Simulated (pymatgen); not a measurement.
# CrO₂: powder lines of still and of vibrating atoms

CrO₂ in the triclinic space group P1, with a = 2.907 Å, b = 2.957 Å, c = 9.434 Å, α = 90.5°, β = 98.8° and γ = 118.8° (computed by DFT). The lines were computed for Cu Kα radiation (1.5418 Å) by kinematic theory, once with the atoms at rest and then with B factors that average 1.52 Å², 3.05 Å² and 6.10 Å². Each pattern is scaled to its strongest line; the right panel compares each line with its height for atoms at rest, relative to the line at the lowest angle.

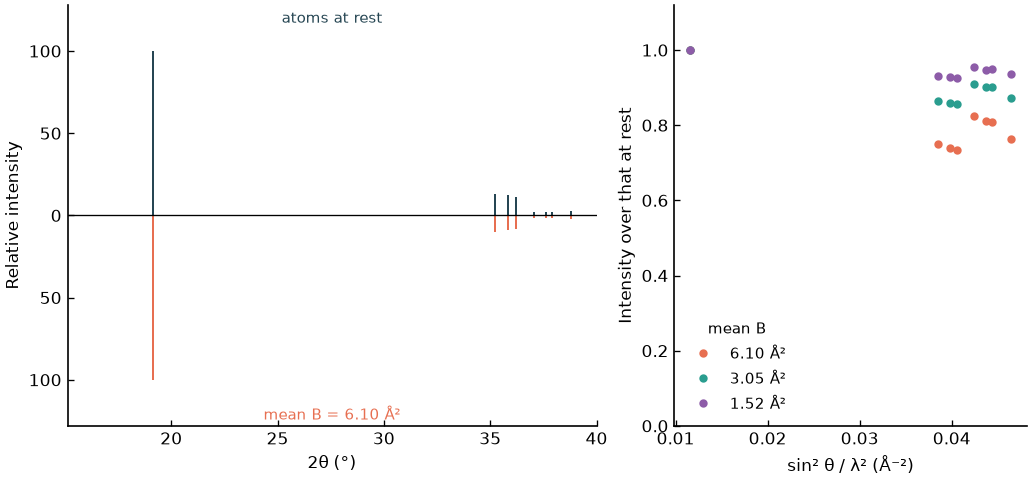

Thermal motion leaves every line where it is and weakens it by exp(−2B sin² θ/λ²), the more the higher the angle. (004) at 38.81°, the line at the highest angle that all runs share, keeps 76 % of its intensity when B averages 6.10 Å², measured against (002) at 19.12°. The formula with that mean B gives 65 %. The difference comes from the atoms' unlike B factors, which weigh differently in each line. The structure is taken as given: this run doesn't tell whether it is the form that the compound takes at room conditions.

What the underlying runs cost (pymatgen, X-ray powder pattern, CrO2): 4 runs, 1.4 to 1.5 s each, on 1 thread of Arm Neoverse V2, shared host.
